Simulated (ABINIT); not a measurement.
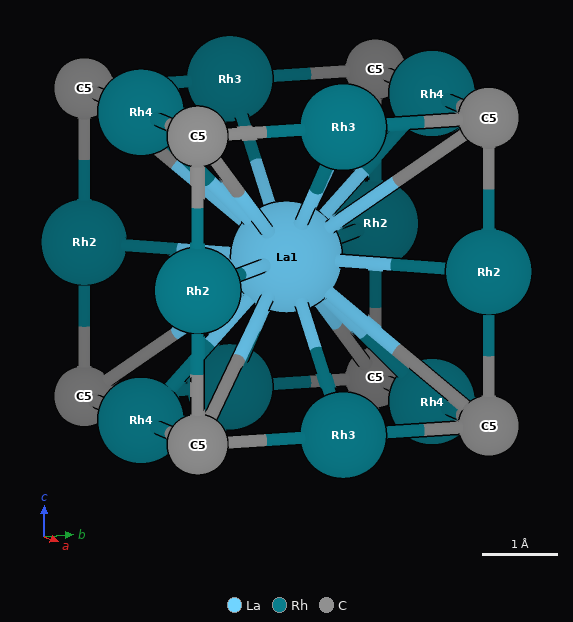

The structure (ball-and-stick view of the cell of the calculation, seen slightly off an axis; atoms are numbered from 1 in the order of the input). An atom can appear more than once, as a periodic image.

## LaRh3C: phonon calculation (part 1 of 3)

The run: phonon calculation of LaRh3C (Pm-3m, 5 atoms in the cell). Method and program: Kohn-Sham DFT of a periodic cell, LDA, JTH PAW LDA v2.0, no spin polarisation (ABINIT 10.8.3).

The structure derives from a Materials Project entry.

Output
```
.Version 10.8.3 of ABINIT
 DATASET    1 : space group Pm -3 m (#221); Bravais cP (primitive cubic)
================================================================================
 Values of the parameters that define the memory need for DATASET  1.
     intxc =       0    ionmov =       0      iscf =      17    lmnmax =      32
     lnmax =       8     mgfft =      32  mpssoang =       4    mqgrid =    3001
     natom =       5  nloc_mem =       2    nspden =       1   nspinor =       1
    nsppol =       1      nsym =      48    n1xccc =       1    ntypat =       3
    occopt =       3   xclevel =       1
       mpw =        2100          nfft =       32768          nkpt =           4
 PAW method is used; the additional fine FFT grid is defined by:
   mgfftf=        48    nfftf =    110592
================================================================================
================================================================================

 DATASET    2 : space group Pm -3 m (#221); Bravais cP (primitive cubic)
================================================================================
 Values of the parameters that define the memory need for DATASET  2 (RF).
     intxc =       0      iscf =       7    lmnmax =      32     lnmax =       8
     mgfft =      32  mpssoang =       4    mqgrid =    3001     natom =       5
  nloc_mem =       2    nspden =       1   nspinor =       1    nsppol =       1
      nsym =      48    n1xccc =       1    ntypat =       3    occopt =       3
   xclevel =       1
      nfft =       32768          nkpt =          32
================================================================================
================================================================================

--------------------------------------------------------------------------------
------------- Echo of variables that govern the present computation ------------
--------------------------------------------------------------------------------
 -outvars: echo values of preprocessed input variables --------
            acell      1.8897261259E+00  1.8897261259E+00  1.8897261259E+00 Bohr
              amu      1.38905500E+02  1.02905500E+02  1.20110000E+01
          chkprim           0
      chksymtnons           0
             ecut      2.00000000E+01 Hartree
           ecutsm      5.00000000E-01 Hartree
           getwfk1          0
           getwfk2          1
             iscf1         17
             iscf2          7
              ixc           7
           jdtset        1    2
           kptopt1          1
           kptopt2          2
         kptrlatt        4    0    0      0    4    0      0    0    4
          kptrlen      3.15214221E+01
            natom           5
            nband1         47
            nband2         47
           nbdbuf1          4
           nbdbuf2          2
           ndtset           2
            ngfft          32      32      32
          ngfftdg          48      48      48
             nkpt1          4
             nkpt2         32
            nline1          6
            nline2          4
             nqpt1          0
             nqpt2          1
            nstep          80
             nsym          48
           ntypat           3
           occopt           3
        optdriver1          0
        optdriver2          1
        pawecutdg      4.00000000E+01 Hartree
           prtden           0
        prtebands           0
           prteig           0
            prtwf1          1
            prtwf2          0
           rfphon1          0
           rfphon2          1
            rprim      4.1701045500E+00  0.0000000000E+00  0.0000000000E+00
                       0.0000000000E+00  4.1701045500E+00  0.0000000000E+00
                       0.0000000000E+00  0.0000000000E+00  4.1701045500E+00
           shiftk      5.00000000E-01  5.00000000E-01  5.00000000E-01
          spgroup         221
           tolsym      1.00000000E-06
           tolvrs1     1.00000000E-11
           tolvrs2     1.00000000E-09
           tolwfr1     1.00000000E-14
           tolwfr2     0.00000000E+00
           tsmear      1.83747000E-03 Hartree
            typat      1  2  2  2  3
           useylm           1
           xangst      2.0850522750E+00  2.0850522750E+00  2.0850522750E+00
                       0.0000000000E+00  0.0000000000E+00  2.0850522750E+00
                       0.0000000000E+00  2.0850522750E+00  0.0000000000E+00
                       2.0850522750E+00  0.0000000000E+00  0.0000000000E+00
                       0.0000000000E+00  0.0000000000E+00  0.0000000000E+00
            xcart      3.9401777580E+00  3.9401777580E+00  3.9401777580E+00
                       0.0000000000E+00  0.0000000000E+00  3.9401777580E+00
                       0.0000000000E+00  3.9401777580E+00  0.0000000000E+00
                       3.9401777580E+00  0.0000000000E+00  0.0000000000E+00
                       0.0000000000E+00  0.0000000000E+00  0.0000000000E+00
             xred      5.0000000000E-01  5.0000000000E-01  5.0000000000E-01
                       0.0000000000E+00  0.0000000000E+00  5.0000000000E-01
                       0.0000000000E+00  5.0000000000E-01  0.0000000000E+00
                       5.0000000000E-01  0.0000000000E+00  0.0000000000E+00
                       0.0000000000E+00  0.0000000000E+00  0.0000000000E+00
            znucl       57.00000   45.00000    6.00000

================================================================================

 chkinp: Checking input parameters for consistency, jdtset=   1.

 chkinp: Checking input parameters for consistency, jdtset=   2.

================================================================================
== DATASET  1 ==================================================================

--- !DatasetInfo
iteration_state: {dtset: 1, }
dimensions: {natom: 5, nkpt: 4, mband: 47, nsppol: 1, nspinor: 1, nspden: 1, mpw: 2100, }
cutoff_energies: {ecut:  20.0, pawecutdg:  40.0, }
electrons: {nelect:   6.60000000E+01, charge:   0.00000000E+00, occopt:   3.00000000E+00, tsmear:   1.83747000E-03, }
meta: {optdriver: 0, ionmov: 0, optcell: 0, iscf: 17, paral_kgb: 0, }
...

 Exchange-correlation functional for the present dataset will be:
  LDA: Perdew-Wang 92 LSD fit to Ceperley-Alder data - ixc=7
  J.P.Perdew and Y.Wang, PRB 45, 13244 (1992)

 Real(R)+Recip(G) space primitive vectors, cartesian coordinates (Bohr,Bohr^-1):
 R(1)=  7.8803555  0.0000000  0.0000000  G(1)=  0.1268978  0.0000000  0.0000000
 R(2)=  0.0000000  7.8803555  0.0000000  G(2)=  0.0000000  0.1268978  0.0000000
 R(3)=  0.0000000  0.0000000  7.8803555  G(3)=  0.0000000  0.0000000  0.1268978
 Unit cell volume ucvol=  4.8937010E+02 bohr^3
 Angles (23,13,12)=  9.00000000E+01  9.00000000E+01  9.00000000E+01 degrees

 Coarse grid specifications (used for wave-functions):

 getcut: wavevector=  0.0000  0.0000  0.0000  ngfft=  32  32  32
         ecut(hartree)=     20.000   => boxcut(ratio)=   2.01708

 Fine grid specifications (used for densities):

 getcut: wavevector=  0.0000  0.0000  0.0000  ngfft=  48  48  48
         ecut(hartree)=     40.000   => boxcut(ratio)=   2.13944

--- Pseudopotential description ------------------------------------------------
- pspini: atom type   1  psp file is ./La.LDA_PW-JTH.xml
 Pseudopotential format is: paw10
 basis_size (lnmax)=  8 (lmn_size= 32), orbitals=   0   0   1   1   2   2   3   3
 Spheres core radius: rc_sph= 2.51647158
 Shapefunction is SIN type: shapef(r)=[sin(pi*r/rshp)/(pi*r/rshp)]**2
 Radius for shape functions =  1.95079210
 Compensation charge density is not taken into account in XC energy/potential

- pspini: atom type   2  psp file is ./Rh.LDA_PW-JTH.xml
 Pseudopotential format is: paw10
 basis_size (lnmax)=  6 (lmn_size= 18), orbitals=   0   0   1   1   2   2
 Spheres core radius: rc_sph= 2.21251062
 Shapefunction is SIN type: shapef(r)=[sin(pi*r/rshp)/(pi*r/rshp)]**2
 Radius for shape functions =  2.00372819
 Compensation charge density is not taken into account in XC energy/potential

- pspini: atom type   3  psp file is ./C.LDA_PW-JTH.xml
 Pseudopotential format is: paw10
 basis_size (lnmax)=  4 (lmn_size=  8), orbitals=   0   0   1   1
 Spheres core radius: rc_sph= 1.50736703
 Shapefunction is SIN type: shapef(r)=[sin(pi*r/rshp)/(pi*r/rshp)]**2
 Radius for shape functions =  1.30052589
 Compensation charge density is not taken into account in XC energy/potential

   8.76810319E+03                                ecore*ucvol(ha*bohr**3)
--------------------------------------------------------------------------------

================================================================================

--- !BeginCycle
iteration_state: {dtset: 1, }
solver: {iscf: 17, nstep: 80, nline: 6, wfoptalg: 10, }
tolerances: {tolwfr: 1.00E-14, tolvrs: 1.00E-11, }
...

     iter   Etot(hartree)      deltaE(h)  residm     nres2
 ETOT  1  -368.09767224357    -3.681E+02 5.679E+00 1.183E+02
 ETOT  2  -373.79938489450    -5.702E+00 5.105E-02 1.773E+02
 ETOT  3  -373.14206851107     6.573E-01 2.860E-02 1.871E+01
 ETOT  4  -373.10633411719     3.573E-02 2.133E-03 1.069E+01
 ETOT  5  -373.05801416693     4.832E-02 7.951E-03 4.018E+00
 ETOT  6  -373.03663289627     2.138E-02 4.768E-03 6.044E-01
 ETOT  7  -373.03409905908     2.534E-03 1.212E-03 1.984E-02
 ETOT  8  -373.03429000235    -1.909E-04 8.293E-05 5.197E-03
 ETOT  9  -373.03429260595    -2.604E-06 2.208E-05 3.587E-04
 ETOT 10  -373.03429459718    -1.991E-06 8.936E-07 6.751E-05
 ETOT 11  -373.03429462720    -3.002E-08 1.319E-07 1.033E-06
 ETOT 12  -373.03429465574    -2.854E-08 2.374E-09 5.974E-07
 ETOT 13  -373.03429465292     2.820E-09 1.114E-09 1.368E-07
 ETOT 14  -373.03429465240     5.215E-10 3.920E-11 7.953E-10
 ETOT 15  -373.03429465242    -1.501E-11 1.467E-12 5.565E-10
 ETOT 16  -373.03429465241     4.775E-12 4.205E-13 5.651E-12
 ETOT 17  -373.03429465241     3.695E-12 9.997E-15 3.911E-13

 At SCF step   17  max residual=  1.00E-14 < tolwfr=  1.00E-14 AND nres2   =  3.91E-13 < tolvrs=  1.00E-11 =>converged.

 Cartesian components of stress tensor (hartree/bohr^3)
  sigma(1 1)=  1.94773587E-06  sigma(3 2)=  0.00000000E+00
  sigma(2 2)=  1.94773587E-06  sigma(3 1)=  0.00000000E+00
  sigma(3 3)=  1.94773587E-06  sigma(2 1)=  0.00000000E+00

--- !ResultsGS
iteration_state: {dtset: 1, }
comment   : Summary of ground state results
lattice_vectors:
- [  7.8803555,   0.0000000,   0.0000000, ]
- [  0.0000000,   7.8803555,   0.0000000, ]
- [  0.0000000,   0.0000000,   7.8803555, ]
lattice_lengths: [   7.88036,    7.88036,    7.88036, ]
lattice_angles: [ 90.000,  90.000,  90.000, ] # degrees, (23, 13, 12)
lattice_volume:   4.8937010E+02
convergence: {deltae:  3.695E-12, res2:  3.911E-13, residm:  9.997E-15, diffor: null, }
etotal    :  -3.73034295E+02
entropy   :   0.00000000E+00
fermie    :   4.61183426E-01
cartesian_stress_tensor: # hartree/bohr^3
- [  1.94773587E-06,   0.00000000E+00,   0.00000000E+00, ]
- [  0.00000000E+00,   1.94773587E-06,   0.00000000E+00, ]
- [  0.00000000E+00,   0.00000000E+00,   1.94773587E-06, ]
pressure_GPa:  -5.7304E-02
xred      :
- [  5.0000E-01,   5.0000E-01,   5.0000E-01, La]
- [  0.0000E+00,   0.0000E+00,   5.0000E-01, Rh]
- [  0.0000E+00,   5.0000E-01,   0.0000E+00, Rh]
- [  5.0000E-01,   0.0000E+00,   0.0000E+00, Rh]
- [  0.0000E+00,   0.0000E+00,   0.0000E+00,  C]
cartesian_forces: # hartree/bohr
- [ -0.00000000E+00,  -0.00000000E+00,  -0.00000000E+00, ]
- [ -0.00000000E+00,  -0.00000000E+00,  -0.00000000E+00, ]
- [ -0.00000000E+00,  -0.00000000E+00,  -0.00000000E+00, ]
- [ -0.00000000E+00,  -0.00000000E+00,  -0.00000000E+00, ]
- [ -0.00000000E+00,  -0.00000000E+00,  -0.00000000E+00, ]
force_length_stats: {min:   0.00000000E+00, max:   0.00000000E+00, mean:   0.00000000E+00, }
...

 Integrated electronic density in atomic spheres:
 ------------------------------------------------
 Atom  Sphere_radius  Integrated_density
    1        2.51647          8.13573684
    2        2.21251         15.00685787
    3        2.21251         15.00685787
    4        2.21251         15.00685787
    5        1.50737          2.35938613

================================================================================

 ----iterations are completed or convergence reached----

 Mean square residual over all n,k,spin=   51.244E-16; max=  99.968E-16
 reduced coordinates (array xred) for    5 atoms
       0.500000000000      0.500000000000      0.500000000000
       0.000000000000      0.000000000000      0.500000000000
       0.000000000000      0.500000000000      0.000000000000
       0.500000000000      0.000000000000      0.000000000000
       0.000000000000      0.000000000000      0.000000000000
 rms dE/dt=  0.0000E+00; max dE/dt=  0.0000E+00; dE/dt below (all hartree)
    1       0.000000000000      0.000000000000      0.000000000000
    2       0.000000000000      0.000000000000      0.000000000000
    3       0.000000000000      0.000000000000      0.000000000000
    4       0.000000000000      0.000000000000      0.000000000000
    5       0.000000000000      0.000000000000      0.000000000000

 cartesian coordinates (angstrom) at end:
    1      2.08505227500000     2.08505227500000     2.08505227500000
    2      0.00000000000000     0.00000000000000     2.08505227500000
    3      0.00000000000000     2.08505227500000     0.00000000000000
    4      2.08505227500000     0.00000000000000     0.00000000000000
    5      0.00000000000000     0.00000000000000     0.00000000000000

 cartesian forces (hartree/bohr) at end:
    1     -0.00000000000000    -0.00000000000000    -0.00000000000000
    2     -0.00000000000000    -0.00000000000000    -0.00000000000000
    3     -0.00000000000000    -0.00000000000000    -0.00000000000000
    4     -0.00000000000000    -0.00000000000000    -0.00000000000000
    5     -0.00000000000000    -0.00000000000000    -0.00000000000000
 frms,max,avg= 0.0000000E+00 0.0000000E+00   0.000E+00  0.000E+00  0.000E+00 h/b

 cartesian forces (eV/Angstrom) at end:
    1     -0.00000000000000    -0.00000000000000    -0.00000000000000
    2     -0.00000000000000    -0.00000000000000    -0.00000000000000
    3     -0.00000000000000    -0.00000000000000    -0.00000000000000
    4     -0.00000000000000    -0.00000000000000    -0.00000000000000
    5     -0.00000000000000    -0.00000000000000    -0.00000000000000
 frms,max,avg= 0.0000000E+00 0.0000000E+00   0.000E+00  0.000E+00  0.000E+00 e/A
 length scales=  1.889726125908  1.889726125908  1.889726125908 bohr
              =  1.000000000000  1.000000000000  1.000000000000 angstroms
 Fermi (or HOMO) energy (hartree) =   0.46118   Average Vxc (hartree)=  -0.47688
 Eigenvalues (hartree) for nkpt=   4  k points:
 kpt#   1, nband= 47, wtk=  0.12500, kpt=  0.1250  0.1250  0.1250 (reduced coord)
  -2.42878   -2.42763   -2.42763   -1.26705   -1.26547   -1.26547   -1.24671   -1.24637
  -1.24637   -1.24556   -1.24556   -1.24526   -0.71155   -0.12290   -0.11914   -0.11914
  -0.03390    0.26128    0.26619    0.26619    0.28084    0.28084    0.28600    0.30690
   0.30690    0.34630    0.36483    0.36922    0.36922    0.39587    0.39587    0.42410
   0.44400    0.46323    0.46323    0.55739    0.55739    0.56348    0.56534    0.57279
   0.57505    0.57505    0.58460    0.58460    0.62145    0.65187    0.66035
      occupation numbers for kpt#   1
   2.00000    2.00000    2.00000    2.00000    2.00000    2.00000    2.00000    2.00000
   2.00000    2.00000    2.00000    2.00000    2.00000    2.00000    2.00000    2.00000
   2.00000    2.00000    2.00000    2.00000    2.00000    2.00000    2.00000    2.00000
   2.00000    2.00000    2.00000    2.00000    2.00000    2.00000    2.00000    2.00000
   1.99983    0.49513    0.49513    0.00000    0.00000    0.00000    0.00000    0.00000
   0.00000    0.00000    0.00000    0.00000    0.00000    0.00000    0.00000
 prteigrs : prtvol=0 or 1, do not print more k-points.

--- !EnergyTerms
iteration_state     : {dtset: 1, }
comment             : Components of total free energy in Hartree
kinetic             :  5.87496114850740E+01
hartree             :  7.72704191175590E+01
xc                  : -2.79763086012980E+01
Ewald energy        : -2.93263349600177E+02
psp_core            :  1.79171207326176E+01
local_psp           : -2.68184791437813E+02
PAW spherical_terms :  6.24539319897975E+01
internal            : -3.73033366314240E+02
'-kT*entropy'       : -9.27791192331676E-04
total_energy        : -3.73034294105432E+02
total_energy_eV     : -1.01507802598998E+04
...

--- !EnergyTermsDC
iteration_state     : {dtset: 1, }
comment             : '"Double-counting" decomposition of free energy'
band_energy         : -2.85804232337751E+01
Ewald energy        : -2.93263349600177E+02
psp_core            :  1.79171207326176E+01
xc_dc               : -7.43824599483667E+01
PAW spherical_terms :  5.27574518848609E+00
internal            : -3.73033366861215E+02
'-kT*entropy'       : -9.27791192331676E-04
total_energy_dc     : -3.73034294652408E+02
total_energy_dc_eV  : -1.01507802747838E+04
...

--- !EnergyTermsWithPAWCore
iteration_state     : {dtset: 1, }
comment             : 'Components of total free energy, including PAW core contributions'
Total energy        : -2.28644218151601E+04
Total energy DC     : -2.28644218157071E+04
Total energy (eV)   : -6.22172613303356E+05
Total energy DC (eV): -6.22172613318240E+05
...

 Cartesian components of stress tensor (hartree/bohr^3)
  sigma(1 1)=  1.94773587E-06  sigma(3 2)=  0.00000000E+00
  sigma(2 2)=  1.94773587E-06  sigma(3 1)=  0.00000000E+00
  sigma(3 3)=  1.94773587E-06  sigma(2 1)=  0.00000000E+00

-Cartesian components of stress tensor (GPa)         [Pressure= -5.7304E-02 GPa]
- sigma(1 1)=  5.73043676E-02  sigma(3 2)=  0.00000000E+00
- sigma(2 2)=  5.73043676E-02  sigma(3 1)=  0.00000000E+00
- sigma(3 3)=  5.73043676E-02  sigma(2 1)=  0.00000000E+00

================================================================================
== DATASET  2 ==================================================================
```

The LDA phonon run behind this took 4.1 min of wall time on one thread of Arm Neoverse V2. The host was shared with other jobs.
